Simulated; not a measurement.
# Charge state +1 of V_F in RaF2 (Fm-3m), part 2 of 2

Wanted: the geometry of V_F at charge +1 in RaF2 (Fm-3m), and the states that it brings. We take a cell of 48 host atoms with 1 F taken out.

Plane-wave PAW DFT, PBEsol; relaxation and single points of a defect supercell at fixed charge in a uniform background.

So far: The structure; Relaxing the atoms, PBEsol.

### 3. Levels and charges at this geometry

Level of this step: plane-wave PAW DFT, PBEsol; single point of a charged defect supercell on the structure relaxed with PBEsol.

Defect states can disperse in a cell of this size, so the energy is taken again at a 2×2×2 shifted mesh, on the relaxed structure. This run also reports how far each state near the gap is spread.

The sampling is now a 2×2×2 shifted mesh.

qp1.point/input.yaml reads:

```yaml
crystal:
  checkpoint: "../qp1.relax.run"
  host: checkpoint
total_charge: 1
basis:
  ecutwfc: 420
  xc_grid: 2
hamiltonian:
  xc: pbesol
kpoints:
  mp_grid: { grid: [2, 2, 2], shift: [0.5, 0.5, 0.5] }
scf:
  occupations: { method: fermi_dirac, width: 0.01 }
  max_iter: 60
output:
  forces: true
  eigenvalues: true
  charged_corrections:
    epsilon: 2.45
    static_epsilon: 8.44
    defect_position: [0.5, 0.75, 0.5]
  eigenstates: { localisation: true }
  populations: true
  band_densities: [{ bands: [v1, v1] }, { bands: [c1, c1] }]
  write_density: true
  write_potential: true
  volumetric_format: npy
checkpoint:
  read: "../qp1.relax.run"
  write: "../qp1.point.run"
  compress: false
  write_wavefunctions: false
  write_every: 100000
```

Command:

```bash
$ dft run input.yaml --threads 4 --pin off --max-ram 7536MiB --backend cpu --events-out ev --progress --plain --runs-dir out
```

Numbers of over 12 decimals in the logs are rounded to 6 here.

The program printed:

```text
[...]
Warning: at least one further symmetry operation maps every atom of the structure, as the run holds it, onto an atom to within 2.27e-5 (fractional), and is not used: no operation is sought that the atoms, as the run holds them, miss by more than 2.00e-5, [...]
[...]
crystal.checkpoint: the structure is that of <dir>, a `relax` run, at its step 4: its result, under pbesol at a charge of 1 e; 47 atoms read, 0 with a starting moment; crystal.structure_sha256 for this input is
[...]
Crystal: 47 atoms, lattice volume = 1014.814 Å³
Basis set: ecut = 420 eV, 19861 PW (Γ), exchange–correlation on 180×180×180 points (8 copies of the dense FFT grid, shifted against one another)
Bands: 322, of which v1, the nominal top of the filled ones, is band 268 counted from 1 (267 counted from 0)
Symmetry: 1 space group operations
[...]
k-points: 4 of 8 (time reversal used)
[...]
Stability of the state it starts from, as read at its close in the unpolarized treatment: not read negative (Ritz values of 1 − χ₀K, real part plus size of imaginary part, from 0.98 to 1.8, by its mixing steps under no symmetry)
[...]
iter 1 solved again at ethr=4.63e-8 eV; its pass at ethr=3.10e-3 eV (dr2=2.48e-4 eV) is discarded
SCF iter   1: F=—  HF=-267879.060941 eV  |F-HF|=—  |Δ(HF+E_count)|=         —  Δρ=2.32e-4  dr2=5.78e-4  ethr=4.63e-8  ⟨swp⟩=11.2  Hψ=11433  notcnv=0
eigensolver tolerance schedule calibrated: the retry pair's looser diagonalisation under-reported the residual by θ = 0.57 (0.12/decade); [...]
[...]
SCF iter   2: F=—  HF=-267879.060885 eV  |F-HF|=—  |Δ(HF+E_count)|=   5.58e-5  Δρ=1.07e-4  dr2=6.91e-5  ethr=4.63e-8  ⟨swp⟩=2.0  Hψ=2154  notcnv=0  defer=39
[...]
SCF iter   6: F=-267879.060203 eV  HF=-267879.060203 eV  |F-HF|=7.03e-8  |Δ(HF+E_count)|=   4.27e-7  Δρ=8.40e-7  dr2=4.42e-9  ethr=1.33e-11  ⟨swp⟩=16.2  Hψ=10173  notcnv=0
SCF 1 converged in 6 iterations: F = -267879.060203 eV  dr2 = 4.42e-9
[...]
SCF converged after 6 iterations
Free energy (F): -267879.060203 eV
[...]
Internal energy: -267879.060203 eV  (E = F + TS)
E sigma→0 (E₀):  -267879.060203 eV
Fermi energy:    7.891711 eV
[...]
--- Forces (eV/Å), atoms counted from 1 ---
  atom   1  Ra    -0.00036412    -0.00112535    -0.00018105
  atom   2  Ra    -0.00014341    -0.00004494    -0.00102647
  [... 4 atoms left out ...]
  atom   7  Ra     0.00194260     0.00215968     0.00229137
  [... 1 atom left out ...]
  atom   9  Ra    -0.00210346     0.00217292    -0.00226954
  [... 2 atoms left out ...]
  atom  12  Ra    -0.00223003    -0.00206427     0.00204524
  [... 3 atoms left out ...]
  atom  16  Ra     0.00204065    -0.00233249    -0.00206489
  [... 21 atoms left out ...]
  atom  38  F      0.00015548     0.00001819    -0.00231114
  atom  39  F      0.00029543    -0.00227248    -0.00010204
  atom  40  F      0.00239825    -0.00001762    -0.00006643
  [... 1 atom left out ...]
  atom  42  F     -0.00233964    -0.00005686    -0.00004170
  [... 1 atom left out ...]
  atom  44  F      0.00014629    -0.00004497     0.00245071
  [... 2 atoms left out ...]
  atom  47  F      0.00007618     0.00253537     0.00013736
  max |Σ_I F_I| component: 7.81e-7 eV/Å
--- Charged-cell corrections in eV (Makov–Payne, q = +1.000 e, ε = 2.450 of the electrons, 8.440 with the ions) ---
[...]
E_corr1          = +0.844683  (monopole, q²α_M/2εL)
  F Makov-Payne    = n/a  (the rows are of the electrons' constant alone; dft place-levels tells what screens the charge)
[...]
--- Band table (eV) ---
[...]
[... further k-points left out ...]
--- Löwdin populations: 47 sites ---
  site symbol       q [e]
     0     Ra     18.2114
     1     Ra     18.2114
  [... 4 atoms left out ...]
     6     Ra     18.1987
  [... 1 atom left out ...]
     8     Ra     18.1987
  [... 2 atoms left out ...]
    11     Ra     18.1987
  [... 3 atoms left out ...]
    15     Ra     18.1987
  [... 21 atoms left out ...]
    37      F      7.7829
    38      F      7.7829
    39      F      7.7829
  [... 1 atom left out ...]
    41      F      7.7829
  [... 1 atom left out ...]
    43      F      7.7829
  [... 2 atoms left out ...]
    46      F      7.7829
  spilling = 0.006446 (of n_electrons = 536.000000)
--- Band densities, each state counted as filled ---
  window                                       electrons  max residual (eV)  cut levels
  bands: [v1, v1]                               2.000000             3.5e-9           4
  bands: [c1, c1]                               2.000000             2.5e-4           0
```

Wall time 2.1 min (4 threads of Arm Neoverse V1, shared host); peak memory 6.1 GiB.

Reading the cycles: dr2 is the Hartree energy of the density residual (eV), the measure of convergence; HF is the Harris–Foulkes estimate of the energy, which meets the free energy F at convergence.

Under PBEsol at a 2×2×2 shifted mesh the largest force component on this structure is 0.00 eV/Å.

From eigenstates.tsv, first k-point; energies on the run's zero. The participation number counts the atoms that a state is spread over, of 47; bands count from 0.

```
spin  band  energy (eV)  occupation  participation  largest share on  share
both   262        4.771        2.00           16.8               F37   0.09
both   263        4.774        2.00           15.5               F37   0.11
both   264        4.774        2.00           15.5               F32   0.11
both   265        4.810        2.00           23.5               F37   0.08
both   266        4.810        2.00           23.2               F39   0.07
both   267        4.810        2.00           22.3               F47   0.08
both   268       11.154        0.00           14.6               Ra7   0.08
both   269       12.117        0.00           36.4               F45   0.05
both   270       12.117        0.00           36.3               F41   0.05
both   271       12.117        0.00           37.0               F33   0.06
both   272       12.471        0.00           39.4              Ra13   0.05
```

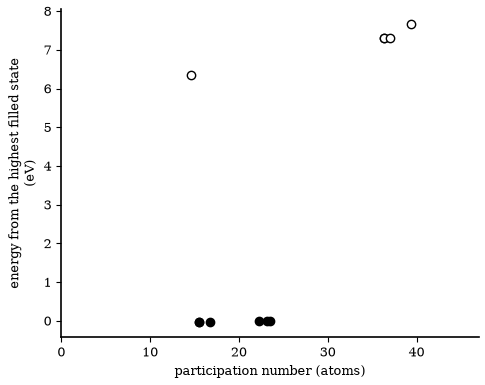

States next to the filling edge at the first k-point: energy against spread. Filled marks are occupied, open marks empty.

Under PBEsol at the first k-point of a 2×2×2 shifted mesh, the highest filled state is spread over 22 of 47 atoms, and the lowest empty one, 6.34 eV above it, is spread over 15 of 47 atoms.

Löwdin populations of the atoms near the centre, and their excess over far atoms of the same element, which can also hold differences between inequivalent host sites (the log counts sites from 0):

```
atom  distance from the centre (Å)  electrons  excess
 Ra9                          2.92     18.199  -0.013
 Ra7                          2.92     18.199  -0.013
Ra12                          2.92     18.199  -0.013
Ra16                          2.93     18.199  -0.013
 F39                          2.98      7.783   0.003
 F40                          2.99      7.783   0.003
 F38                          2.99      7.783   0.003
 F44                          2.99      7.783   0.003
```

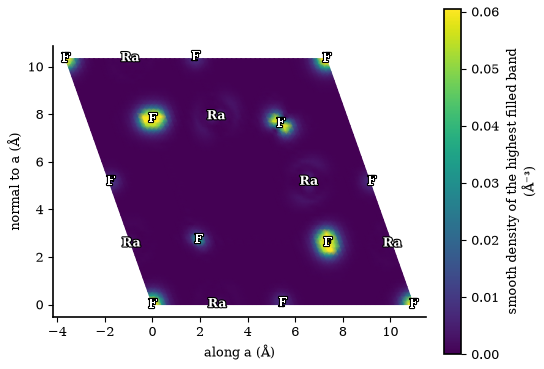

Smooth density of the highest filled band in the ac plane at fractional y = 0.750, through the centre, with atoms of Ra and F within 0.45 Å of it.

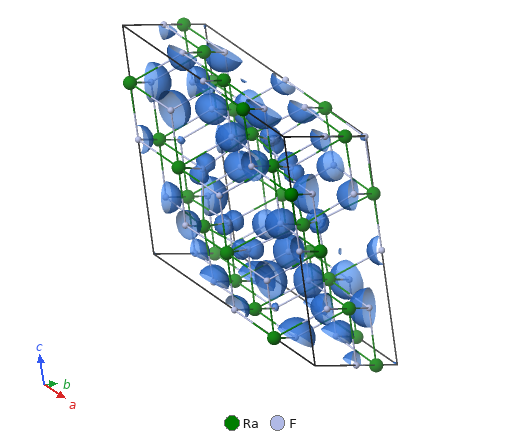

Surface of smooth density of the highest filled band = 0.0074 Å⁻³, which holds about 70 % of the integral of its size.

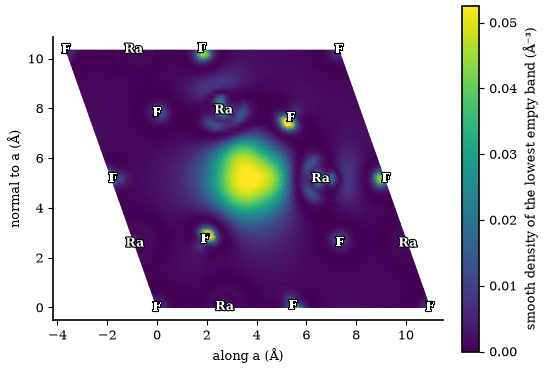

Smooth density of the lowest empty band in the ac plane at fractional y = 0.750, through the centre, with atoms of Ra and F within 0.45 Å of it.

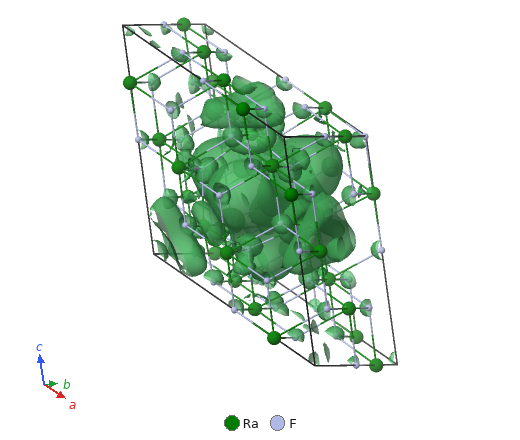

Surface of smooth density of the lowest empty band = 0.0019 Å⁻³, which holds about 70 % of the integral of its size.

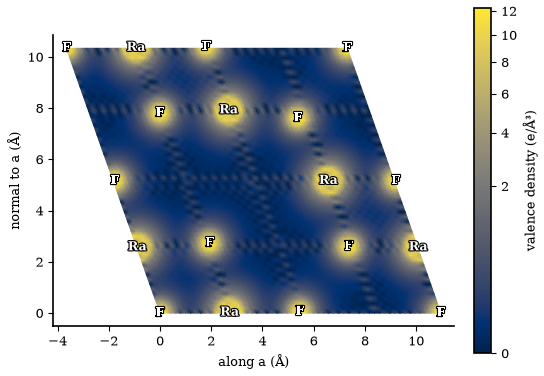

Valence density in the ac plane at fractional y = 0.750, through the centre, with atoms of Ra and F within 0.45 Å of it. It is the smooth field of the valence electrons, not physical close to the nuclei. The colour scale is stretched toward low values.

### 4. One more run at this charge

The first relaxation is repeated from another random start, with a change in its input.

qp1.try0/input.yaml reads:

```yaml
crystal:
  lattice:
    - [-6.33056001, 6.33056001, 6.33056001]
    - [6.33056001, -6.33056001, 6.33056001]
    - [6.33056001, 6.33056001, -6.33056001]
  atoms:
    - { symbol: Ra, position: [0.0, 0.0, 0.0] }
    - { symbol: Ra, position: [0.0, 0.25, 0.75] }
[... 4 atom lines left out ...]
    - { symbol: Ra, position: [0.25, 0.5, 0.25] }
[... 1 atom line left out ...]
    - { symbol: Ra, position: [0.5, 0.0, 0.5] }
[... 2 atom lines left out ...]
    - { symbol: Ra, position: [0.5, 0.75, 0.75] }
[... 3 atom lines left out ...]
    - { symbol: Ra, position: [0.75, 0.75, 0.5] }
[... 8 atom lines left out ...]
    - { symbol: F, position: [0.5, 0.0, 0.25] }
[... 1 atom line left out ...]
    - { symbol: F, position: [0.5, 0.5, 0.75] }
[... 10 atom lines left out ...]
    - { symbol: F, position: [0.25, 0.5, 0.5] }
    - { symbol: F, position: [0.25, 0.75, 0.25] }
    - { symbol: F, position: [0.5, 0.0, 0.75] }
[... 1 atom line left out ...]
    - { symbol: F, position: [0.5, 0.5, 0.25] }
[... 1 atom line left out ...]
    - { symbol: F, position: [0.75, 0.0, 0.5] }
[... 2 atom lines left out ...]
    - { symbol: F, position: [0.75, 0.75, 0.75] }
  host:
    repeats: [1, 1, 1]
    atoms:
      - { symbol: Ra, position: [0.0, 0.0, 0.0] }
      - { symbol: Ra, position: [0.0, 0.25, 0.75] }
      # ... 46 more atoms of the perfect host
total_charge: 1
basis:
  ecutwfc: 420
  xc_grid: 2
hamiltonian:
  xc: pbesol
kpoints:
  mp_grid: { grid: [1, 1, 1] }
scf:
  occupations: { method: fermi_dirac, width: 0.01 }
  max_iter: 60
output:
  forces: true
  charged_corrections:
    epsilon: 2.45
    static_epsilon: 8.44
    defect_position: [0.5, 0.75, 0.5]
relax:
  f_tol: 0.02
  max_steps: 40
  random_displacement: { amplitude: 0.05, seed: 9655 }
magnetization:
  spin_polarized: true
  initial_magnetization: 2
```

The program printed:

```text
[...]
Crystal: 47 atoms, lattice volume = 1014.814 Å³
Basis set: ecut = 420 eV, 19861 PW (Γ), exchange–correlation on 180×180×180 points (8 copies of the dense FFT grid, shifted against one another)
Bands: 323, of which v1, the nominal top of the filled ones, is band 268 counted from 1 (267 counted from 0)
Symmetry: 1 space group operations
k-points: 1
[...]
Starting moments: Σ|m| = 2 μB on 47 of 47 sites
[...]
SCF iter   1: F=—  HF=-268013.174334 eV  |F-HF|=—  |Δ(HF+E_count)|=         —  Δρ=1.19e-1 (↑1.18e-1 ↓1.19e-1)  dr2=5.59e2  dr2_m=1.17e-1  M=1.640 μB ∫|m|=1.762 μB  β_m=0.30  ethr=3.10e-3  ⟨swp⟩=10.0  Hψ=3238  notcnv=0  defer=62
[...]
spin=Collinear: Kerker preconditioning applied to the charge; magnetization (m = ρ↑ − ρ↓) channel mixes plain (no charge-response kernel on spin).
SCF iter   2: F=—  HF=-267913.845975 eV  |F-HF|=—  |Δ(HF+E_count)|=    9.93e1  Δρ=3.49e-2 (↑3.49e-2 ↓3.33e-2)  dr2=8.92e1  dr2_m=6.95e-2  M=0.000 μB ∫|m|=0.314 μB  β_m=0.30  ethr=3.10e-3  ⟨swp⟩=4.0  Hψ=1302  notcnv=0  defer=100
[...]
SCF iter   7: F=—  HF=-267878.031064 eV  |F-HF|=—  |Δ(HF+E_count)|=   9.56e-2  Δρ=1.62e-3 (↑9.71e-4 ↓1.62e-3)  dr2=4.34e-2  dr2_m=3.52e-3  M=0.000 μB ∫|m|=0.073 μB  β_m=0.30  ethr=2.84e-5  ⟨swp⟩=4.0  Hψ=916  notcnv=0  defer=100
[...]
spin-set hold released at iteration 7 (site moments contracting): the magnetisation degrees of freedom join the quasi-Newton model from the next iteration; the mixer history was flushed
SCF iter   8: F=—  HF=-267878.037692 eV  |F-HF|=—  |Δ(HF+E_count)|=   6.63e-3  Δρ=9.35e-4 (↑7.48e-4 ↓9.35e-4)  dr2=1.69e-2  dr2_m=1.95e-3  M=0.000 μB ∫|m|=0.057 μB  β_m=0.51  ethr=8.09e-6  ⟨swp⟩=3.0  Hψ=946  notcnv=0  defer=100
[...]
SCF iter  13: F=-267878.075491 eV  HF=-267878.075491 eV  |F-HF|=2.46e-7  |Δ(HF+E_count)|=   2.00e-6  Δρ=4.53e-6 (↑4.53e-6 ↓3.31e-6)  dr2=4.14e-7  dr2_m=1.94e-8  M=0.000 μB ∫|m|=0.000 μB  ethr=1.87e-9  ⟨swp⟩=3.0  Hψ=1534  notcnv=0
WARN: the starting moments were not kept: the SCF closed with an absolute magnetisation of 3.3e-4 μB, where they sum to 2 μB in size (47 sites). That is at most 0.1 of that sum. [...]
SCF 1 converged in 13 iterations: F = -267878.075491 eV  dr2 = 4.14e-7
[...]
relax step   1: F+E_penalty+E_count = -267878.07549148 eV  Δ(F+E_penalty+E_count) = +0.000e0 eV  max|allowed force component| = 9.876e-1 eV/Å  Δτ_max = 0.0000 Å  (13 SCF iters, dr2 threshold 1.00e-5 eV, accepted)
[...]
relax step   2: F+E_penalty+E_count = -267878.69171959 eV  Δ(F+E_penalty+E_count) = -6.162e-1 eV  max|allowed force component| = 4.444e-1 eV/Å  Δτ_max = 0.1950 Å  (8 SCF iters, dr2 threshold 6.10e-5 eV, accepted)
[...]
relax step   4: F+E_penalty+E_count = -267878.94070563 eV  Δ(F+E_penalty+E_count) = -4.135e-3 eV  max|allowed force component| = 2.070e-3 eV/Å  Δτ_max = 0.0239 Å  (7 SCF iters, accepted)
NSCF: frozen V_eff on 1 k-points
[...]
SCF converged after 7 iterations
Magnetization: 0.0000 μB (268.0000 up, 268.0000 down)
Absolute magnetization: 0.0000 μB (∫|ρ↑−ρ↓|, with the PAW one-centre terms)
[...]
Per-site moments (μB) at R_I (Å): [(-1.2354216698238956e-9, 1.122810), (1.8091217921557766e-9, 1.122803), (-3.227456612174183e-9, 1.122800), [... 44 left out ...]
Free energy (F): -267878.940706 eV
[...]
Internal energy: -267878.940706 eV  (E = F + TS)
E sigma→0 (E₀):  -267878.940706 eV
Fermi energy:    7.715593 eV
[...]
--- Forces (eV/Å), atoms counted from 1 ---
  atom   1  Ra    -0.00080347    -0.00016915    -0.00084543
  atom   2  Ra    -0.00093068    -0.00086160    -0.00024184
  [... 4 atoms left out ...]
  atom   7  Ra     0.00152242     0.00182464     0.00166034
  [... 1 atom left out ...]
  atom   9  Ra    -0.00146815     0.00161931    -0.00137441
  [... 2 atoms left out ...]
  atom  12  Ra    -0.00168046    -0.00173468     0.00141971
  [... 3 atoms left out ...]
  atom  16  Ra     0.00127599    -0.00125044    -0.00206974
  [... 21 atoms left out ...]
  atom  38  F     -0.00016535     0.00018166     0.00107946
  atom  39  F     -0.00016521     0.00109416    -0.00014694
  atom  40  F     -0.00093733    -0.00004048    -0.00018583
  [... 1 atom left out ...]
  atom  42  F      0.00114082     0.00019005    -0.00007664
  [... 1 atom left out ...]
  atom  44  F     -0.00009699     0.00016930    -0.00117552
  [... 2 atoms left out ...]
  atom  47  F     -0.00030267    -0.00099628    -0.00031051
  max |Σ_I F_I| component: 1.83e-5 eV/Å
--- Charged-cell corrections in eV (Makov–Payne, q = +1.000 e, ε = 8.440) ---
[...]
E_corr1          = +0.245198  (monopole, q²α_M/2εL)
[...]
--- Band table (eV) ---
[...]
--- The result so far, ahead of a search for a lower minimum behind the relaxation; the run's own can be another ---
--- Relaxed structure (4 steps of the walk, 4 accepted, 0 SCFs on fresh bases) ---
  F+E_penalty+E_count = -267878.94070563 eV   max|allowed force component| = 2.070e-3 eV/Å
  atoms:
    - { symbol: Ra, position: [-0.002340, -0.003316, -0.001724] }
    - { symbol: Ra, position: [-0.002339, 0.247652, 0.747312] }
    [... 4 atoms left out ...]
    - { symbol: Ra, position: [0.233689, 0.483688, 0.234319] }
    [... 1 atom left out ...]
    - { symbol: Ra, position: [0.500071, 0.016435, 0.500684] }
    [... 2 atoms left out ...]
    - { symbol: Ra, position: [0.500077, 0.750062, 0.767074] }
    [... 3 atoms left out ...]
    - { symbol: Ra, position: [0.766450, 0.750082, 0.500687] }
    [... 21 atoms left out ...]
    - { symbol: F, position: [0.264065, 0.514072, 0.500696] }
    - { symbol: F, position: [0.264075, 0.750068, 0.264695] }
    - { symbol: F, position: [0.500080, -0.013947, 0.736679] }
    [... 1 atom left out ...]
    - { symbol: F, position: [0.500064, 0.514073, 0.264683] }
    [... 1 atom left out ...]
    - { symbol: F, position: [0.736075, -0.013920, 0.500680] }
    [... 2 atoms left out ...]
    - { symbol: F, position: [0.736081, 0.750090, 0.736697] }
    [... 47 atoms left out ...]
```

It took 2.3 min on 4 threads; peak memory 3 GiB.

The change under test: free moment. Keys that steer the run, such as step limits, occupations and the start, can differ too, as the input shows.

Relaxation path:

```
step  energy less that of the first step (eV)  largest force component (eV/Å)
   1                                   0.0000                          0.9876
   2                                  -0.6162                          0.4444
   3                                  -0.8611                          0.0413
   4                                  -0.8652                          0.0021
```

The atoms that moved most (Å, from the sites as typed, ahead of the random displacement, the mean shift of all atoms taken out):

```
atom      dx      dy      dz  length
Ra12   0.104   0.104  -0.104   0.180
 Ra7  -0.104  -0.104  -0.104   0.180
 Ra9   0.104  -0.104   0.104   0.180
Ra16  -0.104   0.104   0.104   0.180
 F40  -0.177   0.000   0.000   0.177
 F47   0.000  -0.177   0.000   0.177
 F42   0.177   0.000   0.000   0.177
 F39   0.000   0.177   0.000   0.177
```

With the change (free moment) the relaxation ends 0.000 eV above the first, level with it.

From the caveats of place-levels on the PBEsol run of this state at a 2×2×2 shifted mesh, each cut to its opening words:

- charge +1: its alignment with the host at atomic sites is doubtful: the mean over the far sites moves by -0.2606 eV from their farther parts to their nearer, more than [...]

The relaxation ends 18 meV an atom lower than the displaced start, with a largest force component of 0.0021 eV/Å. The starting moments have collapsed: the run ends non-magnetic.

### 5. Results

```yaml
charge: +1
total_moment: none, the run has no spin polarisation
energy_gained_in_the_first_finished_relaxation_of_this_state_as_set_up: 0.86 eV, from the randomly displaced start
largest_displacement_from_the_ideal_sites: 0.18 Å
atoms_nearest_to_the_centre: Ra 2.92, Ra 2.92, Ra 2.92, Ra 2.93, F 2.98, F 2.99, F 2.99, F 2.99, F 2.99, F 2.99 Å
correction_by_place_levels_image_charge_and_alignment_pbesol: 0.13 eV
highest_filled_state_at_the_first_k_point: spread over 22 of 47 atoms
lowest_empty_state_at_the_first_k_point: 6.34 eV above it, spread over 15 of 47 atoms
```

In words: At charge +1 the cell relaxes by 0.86 eV from its start (a figure that depends in part on that start) in its first finished relaxation; after the last one (PBEsol) atoms stand up to 0.18 Å from the ideal sites; at the first k-point the highest filled state is spread over 22 of 47 atoms and the lowest empty one lies 6.34 eV above it. place-levels (PBEsol) holds charge +1 at 0 μB, and puts (+1/0) at 5.42 eV above the valence top, with a gap of 6.00 eV. The energy fell by 0.860 eV from the randomly displaced start; against the sites as typed, Ra16 ends farthest off, by 0.18 Å, once the mean shift is taken out. Against a neutral run at the same places, place-levels reads the difference in charge as narrow (1.53 Å where it is widest against the cell, wide from 1.55 Å); the carrier so read can be that of either run. With the change (free moment) the relaxation ends 0.000 eV above the first, level with it. Limits: PBEsol makes the gap too small and tends to spread out bound carriers; spin–orbit coupling, which can matter with heavy atoms, is left out.

[Logs are printed without paths, hosts, clocks, repeated set-up lines and the standing remarks that a program may print on its own settings, such as how far it seeks lower states.]

[Hosts, paths, dates, database ids (printed as entryN), source tags and the programs' standing remarks are cut or masked in the printed files.]

[A defect's name tells the site on which it was built; relaxed atoms can leave that site.]

[For some hosts the program warned that the k-mesh of the response run may be too coarse for force constants and the static dielectric constant; such warnings are not shown here.]
